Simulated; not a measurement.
**ZnHOF (Pnma): converging the G0W0 gap**

How do accuracy and time trade against each other in G0W0 on ZnHOF (Pnma)?

Main program and level: unnamed code; G0W0 on PBE, plane waves, PAW; PAW set soft_1.

## 1. The starting structure

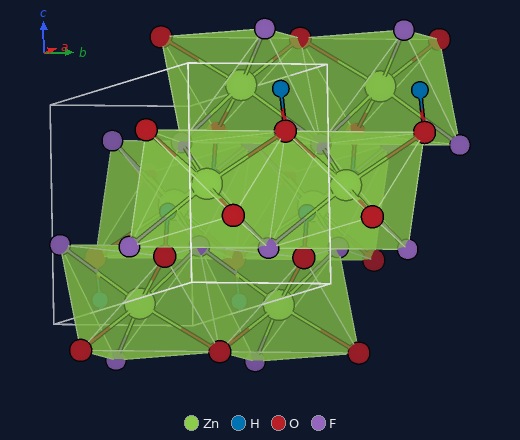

Start, viewed slightly off an axis; zinc green, hydrogen blue, oxygen red, fluorine purple. 1×2×1 cells are drawn. Some periodic images of atoms are drawn too.

As a file:

```cif
data_structure
_symmetry_space_group_name_H-M 'P 1'
_symmetry_Int_Tables_number 1
_cell_length_a 10.2280
_cell_length_b 3.1125
_cell_length_c 4.7165
_cell_angle_alpha 90.000
_cell_angle_beta 90.000
_cell_angle_gamma 90.000
_cell_volume 150.15
loop_
_atom_site_label
_atom_site_type_symbol
_atom_site_fract_x
_atom_site_fract_y
_atom_site_fract_z
_atom_site_occupancy
Zn1 Zn 0.12822 0.75000 0.52491 1
Zn2 Zn 0.37178 0.25000 0.02491 1
Zn3 Zn 0.62822 0.75000 0.97509 1
Zn4 Zn 0.87178 0.25000 0.47509 1
H5 H 0.91412 0.75000 0.90377 1
H6 H 0.58588 0.25000 0.40377 1
H7 H 0.41412 0.75000 0.59623 1
H8 H 0.08588 0.25000 0.09623 1
O9 O 0.44185 0.75000 0.79516 1
O10 O 0.05815 0.25000 0.29516 1
O11 O 0.94185 0.75000 0.70484 1
O12 O 0.55815 0.25000 0.20484 1
F13 F 0.19357 0.25000 0.80195 1
F14 F 0.30643 0.75000 0.30195 1
F15 F 0.69357 0.25000 0.69805 1
F16 F 0.80643 0.75000 0.19805 1
```

Geometry: measured cell, ions relaxed with PBE. The runs that relaxed it are not among those shown.

## 2. 113 empty bands, screening to 48 eV

G0W0 replaces the xc potential by the self-energy, built once from these orbitals. Only a window of levels is corrected, while the sums run over the empty bands that the input names. This step takes PAW set soft_1 files.

File input.yaml:

```yaml
crystal:
  lattice:
    - [10.228, 0.0, 0.0]
    - [0.0, 3.1125, 0.0]
    - [0.0, 0.0, 4.7165]
  atoms:
    - { symbol: Zn, position: [0.1282184739, 0.75, 0.524912331] }
    - { symbol: Zn, position: [0.3717815261, 0.25, 0.024912331] }
    - { symbol: Zn, position: [0.6282184739, 0.75, 0.975087669] }
    - { symbol: Zn, position: [0.8717815261, 0.25, 0.475087669] }
    - { symbol: H, position: [0.9141167078, 0.75, 0.9037693427] }
    - { symbol: H, position: [0.5858832922, 0.25, 0.4037693427] }
    - { symbol: H, position: [0.4141167078, 0.75, 0.5962306573] }
    - { symbol: H, position: [0.0858832922, 0.25, 0.0962306573] }
    - { symbol: O, position: [0.4418459365, 0.75, 0.795157278] }
    - { symbol: O, position: [0.0581540635, 0.25, 0.295157278] }
    - { symbol: O, position: [0.9418459365, 0.75, 0.704842722] }
    - { symbol: O, position: [0.5581540635, 0.25, 0.204842722] }
    - { symbol: F, position: [0.1935687898, 0.25, 0.8019459431] }
    - { symbol: F, position: [0.3064312102, 0.75, 0.3019459431] }
    - { symbol: F, position: [0.6935687898, 0.25, 0.6980540569] }
    - { symbol: F, position: [0.8064312102, 0.75, 0.1980540569] }
kpoints:
  mp_grid: { grid: [2, 4, 4] }
hamiltonian:
  xc: pbe
  pseudopotentials: { kind: paw, paw: { folder: soft_1 } }
scf:
  occupations: { method: fixed }
gw:
  n_empty_bands: 113
  ecut_chi: 48
  qp_bands: [v4, c4]
  qp_kpoints: band_edges
  screening: { model: contour_deformation }
```

Run with:

```sh
$ dft run input.yaml --threads 2 --pin off --max-ram 92160MiB --backend cuda --events-out ev --progress --plain --runs-dir out --devices 1 --max-vram 13GiB
```

Numbers of over 12 decimals in the logs are rounded to 6 here.

The program printed:

```text
GPUs: using 1 of 1 available (devices: 1).
Engine: dft, x86_64-unknown-linux-gnu
Pseudopotentials: kind: paw
Pseudopotential: Zn, paw, valence charge 12, recommended cutoff 420 eV (normal), soft_1/Zn.paw
Pseudopotential: H, paw, valence charge 1, recommended cutoff 420 eV (normal), soft_1/H.paw
Pseudopotential: O, paw, valence charge 6, recommended cutoff 420 eV (normal), soft_1/O.paw
Pseudopotential: F, paw, valence charge 7, recommended cutoff 420 eV (normal), soft_1/F.paw
Functional definition: PBE
  parameter kappa = 0.804
  parameter beta = 0.066725
  exchange = pbe_x(kappa = kappa, mu = beta*pi^2/3)
  correlation = pbe_c(beta = beta)
device memory: the entry about to start is reckoned to put 2.2 GiB on a device that reports 47.5 GiB free (of which the cap on the GPU budget leaves the run 13.0 GiB)
GPU FFT provider: cuFFT
GPU libraries: cuBLAS 13.8.2, cuFFT 12.4.0, cuSOLVER 12.3.4
Crystal: 16 atoms, lattice volume = 150.148 Å³
Basis set: ecut = 420 eV, 2935 PW (Γ)
Bands: 68, of which v1, the nominal top of the filled ones, is band 52 counted from 1 (51 counted from 0)
Symmetry: 8 space group operations
Space group: Pnma (ITA 62), of the structure as read, at distance tolerance 5.3e-5 Å
k-points: 18 of 32
Non-local potential: Zn, projectors of the file, l = 0: 2, l = 1: 2, l = 2: 3, l = 3: 1
Non-local potential: H, projectors of the file, l = 0: 2, l = 1: 1
Non-local potential: O, projectors of the file, l = 0: 2, l = 1: 2, l = 2: 1
Non-local potential: F, projectors of the file, l = 0: 2, l = 1: 2, l = 2: 1
PAW form: soft (Blöchl's): semilocal exchange-correlation on the pseudo side does not see the compensation charge
PAW one-centre angular grid: Zn, 590 points (default); XC on 64 Gauss nodes
PAW one-centre angular grid: H, 110 points (default); XC on 64 Gauss nodes
PAW one-centre angular grid: O, 110 points (default); XC on 64 Gauss nodes
PAW one-centre angular grid: F, 110 points (default); XC on 64 Gauss nodes
Initial density: superposition of atomic densities (chi_scale 0.1, normalization cell, long waves kept (reshape's long-wave potential 0.28 eV rms))
Initial wavefunctions: pseudopotential atomic-orbital guess
GPU buffer pool allocated for 55296 grid points (all kernels)
GPU transforms: local potential and band sums: pruned to the plane-wave sphere, on 72×24×32
Functional: x = pbe(κ = 0.804, μ = 0.219515), c = pbe(β = 0.066725)
SCF iter   1: F=—  HF=-18867.538464 eV  |F-HF|=—  |Δ(HF+E_count)|=         —  Δρ=2.35e-1  dr2=6.95e1  ethr=3.10e-3  ⟨swp⟩=4.4  Hψ=4777  notcnv=0  defer=241
preconditioner: auto → Resta (q_TF=auto, 2.566 Å⁻¹)  ε∞=4.0  [insulator: Δε(μ)=1.175 eV  Ē_g=17.696 eV  n_scr=44 (ndim 8)  ℏωp=30.9 eV  f_vac=0.015  ε∞_Penn≈4.0]
SCF iter   2: F=—  HF=-18850.052580 eV  |F-HF|=—  |Δ(HF+E_count)|=    1.75e1  Δρ=8.58e-2  dr2=6.50e0  ethr=3.10e-3  ⟨swp⟩=3.9  Hψ=3148  notcnv=0  defer=241
SCF iter   3: F=—  HF=-18847.916120 eV  |F-HF|=—  |Δ(HF+E_count)|=    2.14e0  Δρ=3.23e-2  dr2=1.95e0  ethr=3.10e-3  ⟨swp⟩=2.0  Hψ=2430  notcnv=0  defer=218
SCF iter   4: F=—  HF=-18847.349887 eV  |F-HF|=—  |Δ(HF+E_count)|=   5.66e-1  Δρ=9.18e-3  dr2=2.06e-1  ethr=1.87e-3  ⟨swp⟩=2.1  Hψ=2153  notcnv=0  defer=231
SCF iter   5: F=—  HF=-18847.374671 eV  |F-HF|=—  |Δ(HF+E_count)|=   2.48e-2  Δρ=8.41e-3  dr2=6.23e-2  ethr=1.98e-4  ⟨swp⟩=2.9  Hψ=2132  notcnv=0  defer=246
SCF iter   6: F=—  HF=-18847.362501 eV  |F-HF|=—  |Δ(HF+E_count)|=   1.22e-2  Δρ=1.32e-3  dr2=2.39e-3  ethr=5.99e-5  ⟨swp⟩=2.0  Hψ=2086  notcnv=0  defer=246
SCF iter   7: F=—  HF=-18847.363039 eV  |F-HF|=—  |Δ(HF+E_count)|=   5.38e-4  Δρ=8.90e-4  dr2=7.15e-4  ethr=2.30e-6  ⟨swp⟩=2.1  Hψ=1950  notcnv=0  defer=246
SCF iter   8: F=—  HF=-18847.363695 eV  |F-HF|=—  |Δ(HF+E_count)|=   6.56e-4  Δρ=6.57e-4  dr2=3.41e-4  ethr=6.88e-7  ⟨swp⟩=2.5  Hψ=2070  notcnv=0  defer=246
SCF iter   9: F=—  HF=-18847.363638 eV  |F-HF|=—  |Δ(HF+E_count)|=   5.63e-5  Δρ=1.48e-4  dr2=1.83e-5  ethr=3.28e-7  ⟨swp⟩=2.0  Hψ=1781  notcnv=0  defer=217
SCF iter  10: F=—  HF=-18847.363648 eV  |F-HF|=—  |Δ(HF+E_count)|=   9.38e-6  Δρ=1.60e-5  dr2=2.78e-7  ethr=1.76e-8  ⟨swp⟩=2.0  Hψ=1824  notcnv=0  defer=176
SCF iter  11: F=-18847.363648 eV  HF=-18847.363648 eV  |F-HF|=2.36e-8  |Δ(HF+E_count)|=   5.23e-7  Δρ=3.07e-6  dr2=1.44e-8  ethr=9.62e-11  ⟨swp⟩=11.4  Hψ=5933  notcnv=0
SCF 1 converged in 11 iterations: F = -18847.363648 eV  dr2 = 1.44e-8
  greatest PAW one-centre occupation: 0.995 electrons in one spin orbital (limit 2), on the Zn atom at site 3 (counted from 0), in its partial waves of l = 2
device memory: the entry about to start is reckoned to put 2.7 GiB (of the 2.8 GiB reckoned in all, the device holds 0.1 GiB already) on a device that reports 47.4 GiB free (of which the cap on the GPU budget leaves the run 12.9 GiB)
NSCF: frozen V_eff on 18 k-points
the band table was solved once the SCF had ended and its energy, with any forces and stress, was formed, with the checks that follow a solve (4448 applications of the Hamiltonian). They found nothing against the state; the energy, forces and stress were not computed again (output.eigenvalues in the input reference)
device memory: the entry about to start is reckoned to put 2.8 GiB on a device that reports 47.5 GiB free (of which the cap on the GPU budget leaves the run 13.0 GiB)
NSCF: frozen V_eff on 18 k-points
G₀W₀ screening: q 1/18
[... further progress lines ...]
SCF converged after 11 iterations
Free energy (F): -18847.363648 eV
Harris-Foulkes:  -18847.363648 eV  (|F-HF|=2.36e-8)
Internal energy: -18847.363648 eV  (E = F + TS)
E sigma→0 (E₀):  -18847.363648 eV
Fermi energy:    4.682211 eV
--- Per-component energies (eV) ---
  E_band       = -160.113876
  E_kinetic    = 2105.998734
  E_local      = -12072.907542  (includes V_loc(G=0)·N_el)
  E_nonlocal   = 3877.954137
  E_hartree    = 4556.043391
  E_xc         = -937.590082
  E_vxc        = -1002.677525  (∫ρ·V_xc dr)
  E_paw        = -9085.311193  (= ΣΔE_a)
  E_vpaw       = -2180.566741  (= ΣTr[D̂ρ^β])
  E_aug_tail   = 0.001057  (compensation charges beyond the density's cutoff)
  E_ewald      = -7291.552151
  E_smearing   = -0.000000  (= −TS)
  E_closure    = -0.000000  (closes the sum)
  Σ components = -18847.363648   (vs F -18847.363648, Δ=0.00e0)
--- Band table (eV; the first three rows and the last of 18) ---
  k-point 0: bands = [... 48 lower, 4.1826, 4.3496, 4.6118, 4.6822, 7.4080, 9.7264, 10.1339, 12.1429, ... 12 higher]
  k-point 1: bands = [... 48 lower, 4.1701, 4.3149, 4.5435, 4.6021, 8.2396, 10.0481, 10.4848, 11.6073, ... 12 higher]
  k-point 2: bands = [... 48 lower, 4.2394, 4.2394, 4.4911, 4.4911, 9.8494, 9.8494, 10.9658, 10.9658, ... 12 higher]
  k-point 17: bands = [... 48 lower, 3.9721, 3.9721, 3.9721, 3.9721, 11.9615, 11.9615, 11.9615, 11.9615, ... 12 higher]
--- G₀W₀: contour deformation, 6 samples at zero and on the imaginary axis and 2 off it, 32 q-points, 113 empty bands' worth ---
  eigenvalues of the whole cell's RPA ε∞ on this k-mesh (on a slab, of 1 + 4πα/V) = 2.7111, 2.8822, 2.9338; static W/v taken at q = 0 is 0.349303
  bands read: the sum over 165 bands ends inside a degenerate multiplet in 14 slots, whose members it reads at an even weight; the widest, k=15: bands 165 to 168 (counted from 1) at 1/4 each
  gw.qp_kpoints: band_edges: 10 of 18 stored k-points solved, in 1 pass; an edge of the gap read off the rows below is read off those points alone
    valence top: of the k-points left out ik 7 came nearest to being solved in a further pass, in band 52 (counted from 1, as in the quasiparticle table): it holds the edge there only if its correction is more favourable than any solved in that band by at least 0.533 eV; those differ by 0.382 eV
    conduction bottom: of the k-points left out ik 3 came nearest to being solved in a further pass, in band 53 (counted from 1, as in the quasiparticle table): it holds the edge there only if its correction is more favourable than any solved in that band by at least 1.803 eV; those differ by 0.894 eV
    ik  band        ε_KS         Σx   Σc(E_QP)       V_xc       Z   E_QP_lin       E_QP  E_QP is
     0    49      4.1826   -36.2377     5.4597   -28.6952  0.7928     2.0324     2.0998  root
     0    50      4.3496   -35.4858     5.4233   -28.0960  0.7922     2.3240     2.3831  root
     0    51      4.6118   -33.3996     5.1861   -26.5349  0.7925     2.8933     2.9333  root
     0    52      4.6822   -33.4035     5.1745   -26.5771  0.7928     2.9921     3.0302  root
     0    53      7.4080    -9.5414    -3.3573   -14.0946  0.8530     8.6150     8.6040  root
     0    54      9.7264   -11.6910    -3.2319   -16.5569  0.8327    11.3885    11.3603  root
     0    55     10.1339   -11.6741    -3.4123   -16.6251  0.8358    11.6979    11.6725  root
     0    56     12.1429   -10.3577    -3.8712   -16.1192  0.8278    14.0833    14.0331  root
     1    49      4.1701   -35.0360     5.4134   -27.6371  0.7911     2.1218     2.1846  root
     1    50      4.3149   -35.2617     5.4066   -27.9013  0.7919     2.3026     2.3611  root
     1    51      4.5435   -33.2449     5.1849   -26.3676  0.7921     2.8099     2.8511  root
     1    52      4.6021   -33.3447     5.1836   -26.4812  0.7924     2.8820     2.9221  root
     1    53      8.2396   -10.5181    -3.2776   -15.1194  0.8471     9.5778     9.5633  root
     1    54     10.0481   -11.6045    -3.3383   -16.6072  0.8325    11.7426    11.7125  root
     1    55     10.4848   -11.6457    -3.5650   -16.8898  0.8337    12.1955    12.1639  root
     1    56     11.6073    -8.9739    -3.6950   -14.2133  0.8372    13.1798    13.1517  root
     2    49      4.2394   -35.0190     5.3919   -27.6705  0.7915     2.2233     2.2829  root
     2    50      4.2394   -35.0190     5.3919   -27.6705  0.7915     2.2233     2.2829  root
     2    51      4.4911   -33.1606     5.1887   -26.2637  0.7918     2.7405     2.7829  root
     2    52      4.4911   -33.1606     5.1887   -26.2637  0.7918     2.7405     2.7829  root
     2    53      9.8494   -10.9833    -3.4891   -16.0637  0.8387    11.4664    11.4406  root
     2    54      9.8494   -10.9833    -3.4891   -16.0637  0.8387    11.4664    11.4406  root
     2    55     10.9658   -11.5120    -3.6270   -16.9774  0.8296    12.8467    12.8042  root
     2    56     10.9658   -11.5120    -3.6270   -16.9774  0.8296    12.8467    12.8042  root
[...]
17    49      3.9721   -35.2712     5.4397   -27.7977  0.7909     1.8729     1.9382  root
    17    50      3.9721   -35.2712     5.4397   -27.7977  0.7909     1.8729     1.9382  root
    17    51      3.9721   -35.2712     5.4397   -27.7977  0.7909     1.8729     1.9382  root
    17    52      3.9721   -35.2712     5.4397   -27.7977  0.7909     1.8729     1.9382  root
    17    53     11.9615   -11.3272    -3.8925   -17.3098  0.8273    14.1114    14.0516  root
    17    54     11.9615   -11.3272    -3.8925   -17.3098  0.8273    14.1114    14.0516  root
    17    55     11.9615   -11.3272    -3.8925   -17.3098  0.8273    14.1114    14.0516  root
    17    56     11.9615   -11.3272    -3.8925   -17.3098  0.8273    14.1114    14.0516  root
```

The job ended after 12 s (1 × NVIDIA H100 80GB HBM3 (shared by 6 runs) with 2 threads of AMD EPYC 7R13 (Zen 3), shared host; peak memory 1.3 GiB).

The column dr2 measures how far the density is from self-consistency, as an energy; F and HF (Harris–Foulkes) agree once it is small.

Numbers from this step:

```
bands summed                                 : 165
RPA ε∞ on this mesh (eigenvalues)            : 2.711, 2.882, 2.934
plane waves in the screening matrix          : 113
q-points in the mesh                         : 32
G0W0 gap on the mesh                         : 5.574 eV
k of the valence top                         : 0, 0, 0
k of the conduction bottom                   : 0, 0, 0
starting gap on the mesh                     : 2.726 eV
Z at the valence top                         : 0.7928
Z at the conduction bottom                   : 0.8530
least direct G0W0 gap on the computed points : 5.574 eV
```

The gap on the mesh goes from 2.73 eV to 5.57 eV, a correction of +2.85 eV. Between the two edge states, bare exchange in place of the xc potential would open the gap by 11.38 eV, and correlation takes back 8.53 eV.

## 3. 320 empty bands, screening to 96 eV

Another rung: the empty bands reach about as high as the screening cutoff, so the two stay in balance.

input.yaml: that of step 2 with these lines changed.

```diff
@@ -30,4 +30,4 @@
 gw:
-  n_empty_bands: 113
-  ecut_chi: 48
+  n_empty_bands: 320
+  ecut_chi: 96
   qp_bands: [v4, c4]
```

The program printed:

```text
GPUs: using 1 of 1 available (devices: 1).
[...]
GPU FFT provider: cuFFT
GPU libraries: cuBLAS 13.8.2, cuFFT 12.4.0, cuSOLVER 12.3.4
Crystal: 16 atoms, lattice volume = 150.148 Å³
Basis set: ecut = 420 eV, 2935 PW (Γ)
Bands: 68, of which v1, the nominal top of the filled ones, is band 52 counted from 1 (51 counted from 0)
Symmetry: 8 space group operations
[...]
k-points: 18 of 32
[...]
GPU buffer pool allocated for 55296 grid points (all kernels)
[...]
SCF iter   1: F=—  HF=-18867.538464 eV  |F-HF|=—  |Δ(HF+E_count)|=         —  Δρ=2.35e-1  dr2=6.95e1  ethr=3.10e-3  ⟨swp⟩=4.4  Hψ=4777  notcnv=0  defer=241
[...]
SCF iter  11: F=-18847.363648 eV  HF=-18847.363648 eV  |F-HF|=2.36e-8  |Δ(HF+E_count)|=   5.23e-7  Δρ=3.07e-6  dr2=1.44e-8  ethr=9.62e-11  ⟨swp⟩=11.4  Hψ=5933  notcnv=0
SCF 1 converged in 11 iterations: F = -18847.363648 eV  dr2 = 1.44e-8
[...]
NSCF: frozen V_eff on 18 k-points
[...]
G₀W₀ screening: q 1/18
[... further progress lines ...]
SCF converged after 11 iterations
Free energy (F): -18847.363648 eV
[...]
Internal energy: -18847.363648 eV  (E = F + TS)
E sigma→0 (E₀):  -18847.363648 eV
Fermi energy:    4.682211 eV
[...]
--- Band table (eV; the first three rows and the last of 18) ---
  k-point 0: bands = [... 48 lower, 4.1826, 4.3496, 4.6118, 4.6822, 7.4080, 9.7264, 10.1339, 12.1429, ... 12 higher]
  k-point 1: bands = [... 48 lower, 4.1701, 4.3149, 4.5435, 4.6021, 8.2396, 10.0481, 10.4848, 11.6073, ... 12 higher]
  k-point 2: bands = [... 48 lower, 4.2394, 4.2394, 4.4911, 4.4911, 9.8494, 9.8494, 10.9658, 10.9658, ... 12 higher]
  k-point 17: bands = [... 48 lower, 3.9721, 3.9721, 3.9721, 3.9721, 11.9615, 11.9615, 11.9615, 11.9615, ... 12 higher]
[...]
0    49      4.1826   -36.2377     5.7950   -28.6952  0.7828     2.3924     2.4351  root
     0    50      4.3496   -35.4858     5.6980   -28.0960  0.7828     2.6179     2.6578  root
     0    51      4.6118   -33.3996     5.3503   -26.5349  0.7835     3.0671     3.0975  root
     0    52      4.6822   -33.4035     5.3375   -26.5771  0.7837     3.1644     3.1933  root
     0    53      7.4080    -9.5414    -3.5305   -14.0946  0.8498     8.4382     8.4308  root
     0    54      9.7264   -11.6910    -3.4738   -16.5569  0.8279    11.1369    11.1185  root
     0    55     10.1339   -11.6741    -3.5663   -16.6251  0.8305    11.5376    11.5186  root
     0    56     12.1429   -10.3577    -4.1610   -16.1192  0.8237    13.7756    13.7433  root
[...]
17    53     11.9615   -11.3272    -4.2117   -17.3098  0.8226    13.7709    13.7324  root
    17    54     11.9615   -11.3272    -4.2117   -17.3098  0.8226    13.7709    13.7324  root
    17    55     11.9615   -11.3272    -4.2117   -17.3098  0.8226    13.7709    13.7324  root
    17    56     11.9615   -11.3272    -4.2117   -17.3098  0.8226    13.7709    13.7324  root
```

Wall time 19 s (1 × NVIDIA H100 80GB HBM3 (shared by 6 runs) with 2 threads); peak memory 1.8 GiB.

This step gave:

* bands summed: 372
* RPA ε∞ on this mesh (eigenvalues): 2.724, 2.899, 2.952
* plane waves in the screening matrix: 335
* q-points in the mesh: 32
* G0W0 gap on the mesh: 5.238 eV
* k of the valence top: 0, 0, 0
* k of the conduction bottom: 0, 0, 0
* starting gap on the mesh: 2.726 eV
* Z at the valence top: 0.7837
* Z at the conduction bottom: 0.8498
* least direct G0W0 gap on the computed points: 5.238 eV

Against the run with 2×4×4 mesh, 113 empty bands, screening to 48 eV, PAW set soft_1 files, the gap moves by −0.34 eV.

## 4. 690 empty bands, screening to 160 eV

input.yaml: that of step 3 with these lines changed.

```diff
@@ -30,4 +30,4 @@
 gw:
-  n_empty_bands: 320
-  ecut_chi: 96
+  n_empty_bands: 690
+  ecut_chi: 160.0
   qp_bands: [v4, c4]
```

The program printed:

```text
GPUs: using 1 of 1 available (devices: 1).
[...]
GPU FFT provider: cuFFT
GPU libraries: cuBLAS 13.8.2, cuFFT 12.4.0, cuSOLVER 12.3.4
Crystal: 16 atoms, lattice volume = 150.148 Å³
Basis set: ecut = 420 eV, 2935 PW (Γ)
Bands: 68, of which v1, the nominal top of the filled ones, is band 52 counted from 1 (51 counted from 0)
Symmetry: 8 space group operations
[...]
k-points: 18 of 32
[...]
0    56     12.1429   -10.3577    -4.3019   -16.1192  0.8225    13.6281    13.6023  root
[...]
17    53     11.9615   -11.3272    -4.3681   -17.3098  0.8214    13.6066    13.5760  root
    17    54     11.9615   -11.3272    -4.3681   -17.3098  0.8214    13.6066    13.5760  root
    17    55     11.9615   -11.3272    -4.3681   -17.3098  0.8214    13.6066    13.5760  root
    17    56     11.9615   -11.3272    -4.3681   -17.3098  0.8214    13.6066    13.5760  root
[key lines of the parts left out:]
SCF converged after 11 iterations
Free energy (F): -18847.363648 eV
Fermi energy:    4.682211 eV
```

It took 48 s on 1 × NVIDIA H100 80GB HBM3 (shared by 6 runs) with 2 threads; peak memory 3.2 GiB.

Numbers from this step:

| Property | Result |
| --- | --- |
| bands summed | 742 |
| RPA ε∞ on this mesh (eigenvalues) | 2.708, 2.888, 2.944 |
| plane waves in the screening matrix | 699 |
| G0W0 gap on the mesh | 5.310 eV |
| k of the valence top | 0, 0, 0 |
| k of the conduction bottom | 0, 0, 0 |
| starting gap on the mesh | 2.726 eV |
| least direct G0W0 gap on the computed points | 5.310 eV |

Against the run with 2×4×4 mesh, 320 empty bands, screening to 96 eV, PAW set soft_1 files, the gap moves by +0.07 eV.

(Continued in part 2 of 2.)

[Paths, hosts, dates, memory and timing lines, banners, echoed tables and standing remarks are left out of the program output.]

[Logs are printed without paths, hosts, clocks, repeated set-up lines and the standing remarks that a program may print on its own settings, such as how far it seeks lower states.]

[Runs of the session that timed out or met a known fault of the program may be left out.]

[Cells called generated may have been cut or substituted from an entry of the Crystallography Open Database or the Materials Project.]

[Hosts, paths, dates, database ids (printed as entryN), source tags and the programs' standing remarks are cut or masked in the printed files.]
